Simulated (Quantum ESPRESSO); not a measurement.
**Strain and the band edges of SnS2 (Berndtite-2T)**

What does a small strain do to the gap and valleys of SnS2 (Berndtite-2T)?

Method: DFT PBEsol, scalar-relativistic, plane waves, PseudoDojo norm-conserving pseudopotentials, in Quantum ESPRESSO 7.5.

The database entry behind the starting cell differs from later determinations by our own check (c about 0.5 % short), so it need not match the best structure at ambient conditions.

## 1. The structure

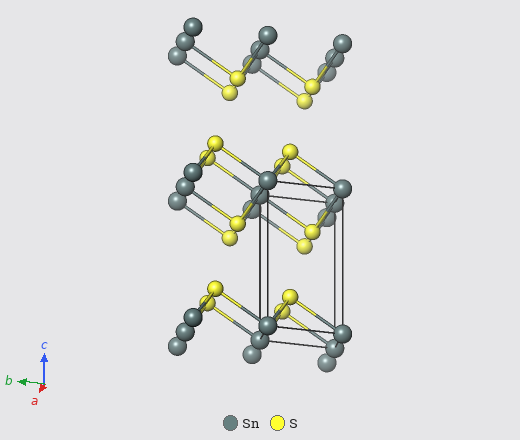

The starting structure, seen from a free direction (tin teal, sulfur yellow). 2×2×2 cells are drawn. Bonds to atoms that aren't drawn are left out. Some periodic images of atoms are drawn too.

## 2. Ground state

The self-consistent density of the unstrained cell, on which its band runs build.

Input file scf.in:

```
&CONTROL
  calculation = 'scf'
  prefix      = 'x'
  outdir      = './tmp'
  pseudo_dir  = './pseudo'
  tprnfor     = .true.
  tstress     = .true.
/
&SYSTEM
  ibrav       = 0
  nat         = 3
  ntyp        = 2
  ecutwfc     = 72.0
  occupations = 'fixed'
  nbnd        = 15
/
&ELECTRONS
  conv_thr         = 1.0d-12
  mixing_beta      = 0.7
  electron_maxstep = 100
/
ATOMIC_SPECIES
 Sn    118.7100  Sn.upf
 S      32.0600  S.upf
CELL_PARAMETERS angstrom
     3.639000000    0.000000000    0.000000000
    -1.819500000    3.151466000    0.000000000
     0.000000000    0.000000000    5.868000000
ATOMIC_POSITIONS crystal
 Sn     0.000000000   0.000000000   0.000000000
 S      0.333333000   0.666667000   0.250000000
 S      0.666667000   0.333333000   0.750000000
K_POINTS automatic
 9 9 6 0 0 0
```

Started as:

```bash
> OMP_NUM_THREADS=1 mpirun -n 8 pw.x -nk 8 -in scf.in > scf.out
```

Log:

```text
Program PWSCF v.7.5

     This program is part of the open-source Quantum ESPRESSO suite
     for quantum simulation of materials; please cite
         "P. Giannozzi et al., J. Phys.:Condens. Matter 21 395502 (2009);
         "P. Giannozzi et al., J. Phys.:Condens. Matter 29 465901 (2017);
         "P. Giannozzi et al., J. Chem. Phys. 152 154105 (2020);
     in publications or presentations arising from this work. More details at

     Message from routine setup:
[...]
Total force =     0.007737     Total SCF correction =     0.000000

     Computing stress (Cartesian axis) and pressure

          total   stress  (Ry/bohr**3)                   (kbar)     P=       14.46
   0.00009579   0.00000000   0.00000000           14.09        0.00        0.00
   0.00000000   0.00009579   0.00000000            0.00       14.09        0.00
  -0.00000000  -0.00000000   0.00010330           -0.00       -0.00       15.20

     Writing all to output data dir ./tmp/x.save/ :
     XML data file, charge density, pseudopotentials, collected wavefunctions

   JOB DONE.
[key lines of the parts left out:]
!    total energy              =    -201.41831709 Ry
convergence has been achieved in  14 iterations
```

Run time: 12 s. Hardware: 8 MPI ranks of Arm Neoverse V2, shared host; peak memory 0.09 GiB.

This step gave:

```
free energy                  : -2740.4358 eV
energy per atom              : -913.4786 eV
volume per atom              : 22.43 Å³
pressure                     : 1.446 GPa
gap on the ground-state mesh : 1.285 eV
```

At this level the gap is 1.28 eV on the k-mesh of the self-consistent run, which can miss the band edges.

## 3. Curvature at the band edges

Central differences along 13 directions give the curvature at each extremum. Two step lengths are used, which the caption names.

Input file bands.in:

```
&CONTROL
  verbosity = 'high'
  calculation = 'bands'
  prefix      = 'x'
  outdir      = './tmp'
  pseudo_dir  = './pseudo'
/
&SYSTEM
  nbnd = 22
  ibrav       = 0
  nat         = 3
  ntyp        = 2
  ecutwfc     = 72.0
  occupations = 'fixed'
/
&ELECTRONS
  diago_full_acc = .true.
  diago_thr_init = 1.0d-9
  conv_thr         = 1.0d-12
  mixing_beta      = 0.7
  electron_maxstep = 100
/
ATOMIC_SPECIES
 Sn    118.7100  Sn.upf
 S      32.0600  S.upf
CELL_PARAMETERS angstrom
     3.639000000    0.000000000    0.000000000
    -1.819500000    3.151466000    0.000000000
     0.000000000    0.000000000    5.868000000
ATOMIC_POSITIONS crystal
 Sn     0.000000000   0.000000000   0.000000000
 S      0.333333000   0.666667000   0.250000000
 S      0.666667000   0.333333000   0.750000000
K_POINTS crystal
 265
   0.000000000  0.457765712  0.323733714 1
   0.023166594  0.446182415  0.323733714 1
   0.000000000  0.477828567  0.323733714 1
   0.000000000  0.457765712  0.361090562 1
   0.016381255  0.463761665  0.323733714 1
   0.016381255  0.435388503  0.323733714 1
   0.016381255  0.449575084  0.350148995 1
   0.016381255  0.449575084  0.297318433 1
      [... 257 more points cut here ...]
```

Started as:

```bash
> OMP_NUM_THREADS=1 mpirun -n 8 pw.x -nk 8 -in bands.in > bands.out
```

Log:

```text
[banner, memory and clock lines left out]
Program PWSCF v.7.5

     Atomic positions and unit cell read from directory:
     ./tmp/x.save/

     Message from routine setup:
     using ibrav=0 with symmetry is DISCOURAGED, use correct ibrav instead

     G-vector sticks info

     bravais-lattice index     =            0
     lattice parameter (alat)  =       6.8767  a.u.
     unit-cell volume          =     454.1313 (a.u.)^3
     number of atoms/cell      =            3
     number of atomic types    =            2
     number of electrons       =        26.00
[...]
k = 0.0000 0.5517 0.2008 (  4683 PWs)   bands (ev):

[...]
13.0239  13.3631  16.7080  18.3993  18.9765  19.1183

          k = 0.0000 0.5286 0.2239 (  4694 PWs)   bands (ev):

[...]
13.0337  13.4593  16.7571  18.3021  18.7233  18.9334

     [... levels at further points cut ...]
          k = 0.3031 0.5087-0.3196 (  4669 PWs)   bands (ev):

   -14.2380 -14.2065 -14.1369 -14.1206 -14.0956  -4.8114  -4.5049  -0.4348
     2.3812   2.6805   3.3217   6.2493   6.3921   9.6709  11.8763  12.1832
    13.6752  15.0724  15.7275  15.8707  16.7837  18.8016

     XML data file, pseudopotentials, collected wavefunctions
```

Run time: 43 s. Hardware: 8 MPI ranks; peak memory 0.09 GiB.

Numbers from this step:

```yaml
gap: 1.271 eV
least_direct_gap_at_the_extrema: 1.846 eV
```

Principal masses from central differences at 0.008 and 0.03 1/Å; none where several bands meet, where no mass tensor could be fitted or where the gap at the point is too small for a parabola; 0.04 and 0.08 1/Å away from Γ, extrapolated to zero step, since the plane-wave count jumps with k. Band extrema:

| band | point | k1 | k2 | k3 | valleys in the zone | degeneracy | E - E_VBM (eV) | direct gap there (eV) | m1 (m_e) | m2 (m_e) | m3 (m_e) | DOS mass of one valley (m_e) | conductivity mass (m_e) | non-parabolicity (1/eV) |
| --- | --- | --- | --- | --- | --- | --- | --- | --- | --- | --- | --- | --- | --- | --- |
| conduction | (0,0.46,0.32) | 0 | 0.4578 | 0.3237 | 6 | 1 | 1.271 | 1.862 | 0.226 | 0.519 | 0.722 | 0.439 | 0.388 | - |
| conduction | Γ | 0 | 0 | 0 | 1 | 1 | 1.836 | 1.846 | 0.164 | 0.164 | 0.21 | 0.178 | 0.177 | - |
| conduction | K | 0.3333 | 0.3333 | 0 | 2 | 1 | 1.929 | 3.413 | 0.455 | 1.04 | 1.04 | 0.789 | 0.728 | - |
| valence | Γ-K 0.18 | 0.0603 | 0.0603 | 0 | 6 | 1 | 0 | 2.506 | 0.315 | 3.21 | 7.69 | 1.98 | 0.828 | - |
| valence | (0.28,0.33,-0.47) | 0.2764 | 0.3255 | -0.4722 | 12 | 1 | -0.3525 | 3.264 | 0.683 | 7.81 | 62.7 | 6.94 | 1.86 | - |

The refined gap is 1.271 eV, 14 meV under the value on the ground-state mesh, which misses an extremum.

## 4. Ground state of the strained cell: uniform, +1 %

Uniform scaling of the cell gives the volume potentials and the stiffness against it.

The cell differs from the one that the last finished run ended in (a 3.639 → 3.675 Å, b 3.639 → 3.675 Å, c 5.868 → 5.927 Å).

Input file relax.in:

```
&CONTROL
  calculation   = 'relax'
  prefix        = 'x'
  outdir        = './tmp'
  pseudo_dir    = './pseudo'
  tprnfor       = .true.
  tstress       = .true.
  forc_conv_thr = 1.5d-04
  etot_conv_thr = 1.0d-06
  nstep         = 40
/
&SYSTEM
  ibrav       = 0
  nat         = 3
  ntyp        = 2
  ecutwfc     = 72.0
  occupations = 'fixed'
  nbnd        = 15
/
&ELECTRONS
  conv_thr         = 1.0d-10
  mixing_beta      = 0.7
  electron_maxstep = 100
/
&IONS
/
ATOMIC_SPECIES
 Sn    118.7100  Sn.upf
 S      32.0600  S.upf
CELL_PARAMETERS angstrom
     3.675390000    0.000000000    0.000000000
    -1.837695000    3.182980660    0.000000000
     0.000000000    0.000000000    5.926680000
ATOMIC_POSITIONS crystal
 Sn     0.000000000   0.000000000   0.000000000
 S      0.333333000   0.666667000   0.250000000
 S      0.666667000   0.333333000   0.750000000
K_POINTS automatic
 9 9 4 0 0 0
```

Started as:

```bash
> OMP_NUM_THREADS=1 mpirun -n 8 pw.x -nk 8 -in relax.in > relax.out
```

Log:

```text
[banner, memory and clock lines left out]
Program PWSCF v.7.5

     Message from routine setup:
     using ibrav=0 with symmetry is DISCOURAGED, use correct ibrav instead

     G-vector sticks info

     bravais-lattice index     =            0
     lattice parameter (alat)  =       6.9455  a.u.
     unit-cell volume          =     467.8919 (a.u.)^3
     number of atoms/cell      =            3
     number of atomic types    =            2
     number of electrons       =        26.00
[...]
bfgs converged in   6 scf cycles and   5 bfgs steps
     (criteria: energy <  1.0E-06 Ry, force <  1.5E-04 Ry/Bohr)

     End of BFGS Geometry Optimization

     Final energy             =    -201.4186535690 Ry

     File ./tmp/x.bfgs deleted, as requested
Begin final coordinates

ATOMIC_POSITIONS (crystal)
[...]
S                0.3333330000        0.6666670000        0.2476940975
S                0.6666670000        0.3333330000        0.7523059025
End final coordinates

     XML data file, charge density, pseudopotentials, collected wavefunctions
[key lines of the parts left out:]
!    total energy              =    -201.41865357 Ry
convergence has been achieved in   2 iterations
```

Run time: 27 s. Hardware: 8 MPI ranks; peak memory 0.18 GiB.

Relaxation path:

| step | energy less that of the first step (eV) | largest force (eV/Å) |
| --- | --- | --- |
| 1 | 0.0000 | 0.1442 |
| 2 | -0.0008 | 0.1131 |
| 3 | -0.0014 | 0.0788 |
| 4 | -0.0019 | 0.0269 |
| 5 | -0.0020 | 0.0001 |
| 6 | -0.0020 | 0.0001 |

The atoms that moved most (Å):

| atom | dx | dy | dz | length |
| --- | --- | --- | --- | --- |
| S2 | 0.000 | 0.000 | -0.014 | 0.014 |
| S3 | 0.000 | 0.000 | 0.014 | 0.014 |

Final coordinates:

```
CELL_PARAMETERS angstrom
3.67539 0.00000 0.00000
-1.83770 3.18298 0.00000
0.00000 0.00000 5.92668
ATOMIC_POSITIONS crystal
Sn 0.00000 0.00000 0.00000
S 0.33333 0.66667 0.24769
S 0.66667 0.33333 0.75231
```

The relaxation ends 0.7 meV an atom lower, with a largest force of 7.3e-5 eV/Å.

## 5. Strained cell: uniform, +1 %

The levels at the band extrema in this cell.

Input file bands.in:

```
&CONTROL
  verbosity = 'high'
  calculation   = 'bands'
  prefix        = 'x'
  outdir        = './tmp'
  pseudo_dir    = './pseudo'
/
&SYSTEM
  nbnd = 19
  ibrav       = 0
  nat         = 3
  ntyp        = 2
  ecutwfc     = 72.0
  occupations = 'fixed'
/
&ELECTRONS
  diago_full_acc = .true.
  diago_thr_init = 1.0d-9
  conv_thr         = 1.0d-10
  mixing_beta      = 0.7
  electron_maxstep = 100
/
ATOMIC_SPECIES
 Sn    118.7100  Sn.upf
 S      32.0600  S.upf
CELL_PARAMETERS angstrom
     3.675390000    0.000000000    0.000000000
    -1.837695000    3.182980660    0.000000000
     0.000000000    0.000000000    5.926680000
ATOMIC_POSITIONS crystal
 Sn     0.000000000   0.000000000   0.000000000
 S      0.333333000   0.666667000   0.247694098
 S      0.666667000   0.333333000   0.752305902
K_POINTS crystal
 8
  -0.457765712  0.457765712 -0.323733714 1
   0.000000000 -0.457765712 -0.323733714 1
  -0.457765712  0.000000000  0.323733714 1
   0.000000000  0.000000000  0.000000000 1
   0.333333333  0.333333333  0.000000000 1
  -0.120696229  0.060348115  0.000000000 1
  -0.060348115 -0.060348115  0.000000000 1
  -0.060348115  0.120696229  0.000000000 1
```

Started as:

```bash
> OMP_NUM_THREADS=1 mpirun -n 8 pw.x -nk 8 -in bands.in > bands.out
```

Log:

```text
[banner, memory and clock lines left out]
Program PWSCF v.7.5

     Atomic positions and unit cell read from directory:
     ./tmp/x.save/

     Message from routine setup:
     using ibrav=0 with symmetry is DISCOURAGED, use correct ibrav instead

     G-vector sticks info

     bravais-lattice index     =            0
     lattice parameter (alat)  =       6.9455  a.u.
     unit-cell volume          =     467.8919 (a.u.)^3
     number of atoms/cell      =            3
     number of atomic types    =            2
     number of electrons       =        26.00
[...]
12.6784  12.9050  16.1693

          k =-0.4578-0.2643 0.2008 (  4824 PWs)   bands (ev):

[...]
12.6784  12.9050  16.1693

          k = 0.0000 0.0000 0.0000 (  4843 PWs)   bands (ev):

[...]
11.5833  15.1113  15.6646

     [... levels at further points cut ...]
          k =-0.0603 0.1045 0.0000 (  4829 PWs)   bands (ev):

   -14.5809 -14.5690 -14.5280 -14.5119 -14.5072  -7.2855  -5.2833   0.7501
     4.7321   4.9928   5.8235   5.9265   6.3465   8.6949  10.3896  11.2708
    11.8309  14.8033  15.2791

     XML data file, pseudopotentials, collected wavefunctions
```

The job ended after 1.6 s (8 MPI ranks; peak memory 0.18 GiB).

From the highest filled level of the list; bands 1 to 13 are filled. Levels at the listed points:

| k1 | k2 | k3 | band 11 (eV) | band 12 (eV) | band 13 (eV) | band 14 (eV) | band 15 (eV) | band 16 (eV) |
| --- | --- | --- | --- | --- | --- | --- | --- | --- |
| -0.4578 | 0.4578 | -0.3237 | -2.089 | -0.7628 | -0.5717 | 1.245 | 4.544 | 6.089 |
| 0 | -0.4578 | -0.3237 | -2.089 | -0.7628 | -0.5717 | 1.245 | 4.544 | 6.089 |
| -0.4578 | 0 | 0.3237 | -2.089 | -0.7628 | -0.5717 | 1.245 | 4.544 | 6.089 |
| 0 | 0 | 0 | -0.418 | -0.418 | -0.0048 | 1.684 | 3.438 | 5.237 |
| 0.3333 | 0.3333 | 0 | -3.218 | -1.375 | -1.375 | 1.937 | 6.837 | 6.837 |
| -0.1207 | 0.0603 | 0 | -0.523 | -0.42 | 0 | 2.348 | 4.043 | 4.924 |
| -0.0603 | -0.0603 | 0 | -0.523 | -0.42 | 0 | 2.348 | 4.043 | 4.924 |
| -0.0603 | 0.1207 | 0 | -0.523 | -0.42 | 0 | 2.348 | 4.043 | 4.924 |

## 6. Ground state of the strained cell: uniform, -1 %

The same strain reversed: the difference of the two runs gives the linear term.

The cell differs from the one that the last finished run ended in (a 3.675 → 3.603 Å, b 3.675 → 3.603 Å, c 5.927 → 5.809 Å).

relax.in, as its differences from that of step 4:

```diff
@@ -30,5 +30,5 @@
 CELL_PARAMETERS angstrom
-     3.675390000    0.000000000    0.000000000
-    -1.837695000    3.182980660    0.000000000
-     0.000000000    0.000000000    5.926680000
+     3.602610000    0.000000000    0.000000000
+    -1.801305000    3.119951340    0.000000000
+     0.000000000    0.000000000    5.809320000
 ATOMIC_POSITIONS crystal
```

Started as:

```bash
> OMP_NUM_THREADS=1 mpirun -n 8 pw.x -nk 8 -in relax.in > relax.out
```

Log:

```text
[banner, memory and clock lines left out]
Program PWSCF v.7.5

     Message from routine setup:
     using ibrav=0 with symmetry is DISCOURAGED, use correct ibrav instead

     G-vector sticks info

     bravais-lattice index     =            0
     lattice parameter (alat)  =       6.8079  a.u.
     unit-cell volume          =     440.6431 (a.u.)^3
     number of atoms/cell      =            3
     number of atomic types    =            2
     number of electrons       =        26.00
[...]
bfgs converged in   6 scf cycles and   5 bfgs steps
     (criteria: energy <  1.0E-06 Ry, force <  1.5E-04 Ry/Bohr)

     End of BFGS Geometry Optimization

     Final energy             =    -201.4170087912 Ry

     File ./tmp/x.bfgs deleted, as requested
Begin final coordinates

ATOMIC_POSITIONS (crystal)
[...]
S                0.3333330000        0.6666670000        0.2565879190
S                0.6666670000        0.3333330000        0.7434120810
End final coordinates

     XML data file, charge density, pseudopotentials, collected wavefunctions
[key lines of the parts left out:]
!    total energy              =    -201.41700879 Ry
convergence has been achieved in   3 iterations
```

The job ended after 27 s (8 MPI ranks; peak memory 0.18 GiB; 3.5 min of CPU time).

Step by step:

| step | energy less that of the first step (eV) | largest force (eV/Å) |
| --- | --- | --- |
| 1 | 0.0000 | 0.4585 |
| 2 | -0.0076 | 0.3432 |
| 3 | -0.0134 | 0.2181 |
| 4 | -0.0173 | 0.0340 |
| 5 | -0.0174 | 0.0004 |
| 6 | -0.0174 | 0.0004 |

The atoms that moved most (Å):

| atom | dx | dy | dz | length |
| --- | --- | --- | --- | --- |
| S2 | 0.000 | 0.000 | 0.038 | 0.038 |
| S3 | 0.000 | 0.000 | -0.038 | 0.038 |

Final coordinates:

```cif
data_structure
_symmetry_space_group_name_H-M 'P 1'
_symmetry_Int_Tables_number 1
_cell_length_a 3.6026
_cell_length_b 3.6026
_cell_length_c 5.8093
_cell_angle_alpha 90.000
_cell_angle_beta 90.000
_cell_angle_gamma 120.000
_cell_volume 65.30
loop_
_atom_site_label
_atom_site_type_symbol
_atom_site_fract_x
_atom_site_fract_y
_atom_site_fract_z
_atom_site_occupancy
Sn1 Sn 0.00000 0.00000 0.00000 1
S2 S 0.33333 0.66667 0.25659 1
S3 S 0.66667 0.33333 0.74341 1
```

The relaxation ends 5.8 meV an atom lower, with a largest force of 3.5e-4 eV/Å.

## 7. Strained cell: uniform, -1 %

bands.in, as its differences from that of step 5:

```diff
@@ -26,9 +26,9 @@
 CELL_PARAMETERS angstrom
-     3.675390000    0.000000000    0.000000000
-    -1.837695000    3.182980660    0.000000000
-     0.000000000    0.000000000    5.926680000
+     3.602610000    0.000000000    0.000000000
+    -1.801305000    3.119951340    0.000000000
+     0.000000000    0.000000000    5.809320000
 ATOMIC_POSITIONS crystal
  Sn     0.000000000   0.000000000   0.000000000
- S      0.333333000   0.666667000   0.247694098
- S      0.666667000   0.333333000   0.752305902
+ S      0.333333000   0.666667000   0.256587919
+ S      0.666667000   0.333333000   0.743412081
 K_POINTS crystal
```

Started as:

```bash
> OMP_NUM_THREADS=1 mpirun -n 8 pw.x -nk 8 -in bands.in > bands.out
```

Log:

```text
[banner, memory and clock lines left out]
Program PWSCF v.7.5

     Atomic positions and unit cell read from directory:
     ./tmp/x.save/

     Message from routine setup:
     using ibrav=0 with symmetry is DISCOURAGED, use correct ibrav instead

     G-vector sticks info

     bravais-lattice index     =            0
     lattice parameter (alat)  =       6.8079  a.u.
     unit-cell volume          =     440.6431 (a.u.)^3
     number of atoms/cell      =            3
     number of atomic types    =            2
     number of electrons       =        26.00
[...]
13.4002  13.7790  17.0366

          k =-0.4578-0.2643 0.2008 (  4556 PWs)   bands (ev):

[...]
13.4002  13.7790  17.0366

          k = 0.0000 0.0000 0.0000 (  4571 PWs)   bands (ev):

[...]
12.6194  15.8821  16.6498

     [... levels at further points cut ...]
          k =-0.0603 0.1045 0.0000 (  4553 PWs)   bands (ev):

   -13.8003 -13.7862 -13.7362 -13.7178 -13.7119  -6.7488  -4.6195   1.2195
     5.5895   5.8396   6.6992   6.8061   7.1804   9.7833  11.4237  12.2473
    12.8529  15.7110  16.0025

     XML data file, pseudopotentials, collected wavefunctions
```

The job ended after 1.5 s (8 MPI ranks; peak memory 0.18 GiB; 11 s of CPU time).

From the highest filled level of the list; bands 1 to 13 are filled. Levels at the listed points:

| k1 | k2 | k3 | band 11 (eV) | band 12 (eV) | band 13 (eV) | band 14 (eV) | band 15 (eV) | band 16 (eV) |
| --- | --- | --- | --- | --- | --- | --- | --- | --- |
| -0.4578 | 0.4578 | -0.3237 | -2.272 | -0.9144 | -0.6206 | 1.221 | 4.526 | 5.904 |
| 0 | -0.4578 | -0.3237 | -2.272 | -0.9144 | -0.6206 | 1.221 | 4.526 | 5.904 |
| -0.4578 | 0 | 0.3237 | -2.272 | -0.9144 | -0.6206 | 1.221 | 4.526 | 5.904 |
| 0 | 0 | 0 | -0.3656 | -0.3656 | -0.0395 | 1.926 | 3.613 | 5.439 |
| 0.3333 | 0.3333 | 0 | -3.379 | -1.681 | -1.681 | 1.748 | 6.801 | 6.801 |
| -0.1207 | 0.0603 | 0 | -0.4812 | -0.3743 | 0 | 2.603 | 4.243 | 5.067 |
| -0.0603 | -0.0603 | 0 | -0.4812 | -0.3743 | 0 | 2.603 | 4.243 | 5.067 |
| -0.0603 | 0.1207 | 0 | -0.4812 | -0.3743 | 0 | 2.603 | 4.243 | 5.067 |

[end of part 1 of 3]

[Launcher and loader lines and one remark on files are left out of these logs.]

[Logs are printed without paths, hosts, clocks, repeated set-up lines and the standing remarks that a program may print on its own settings, such as how far it seeks lower states.]

[Hosts, paths, dates, database ids (printed as entryN), source tags and the programs' standing remarks are cut or masked in the printed files.]
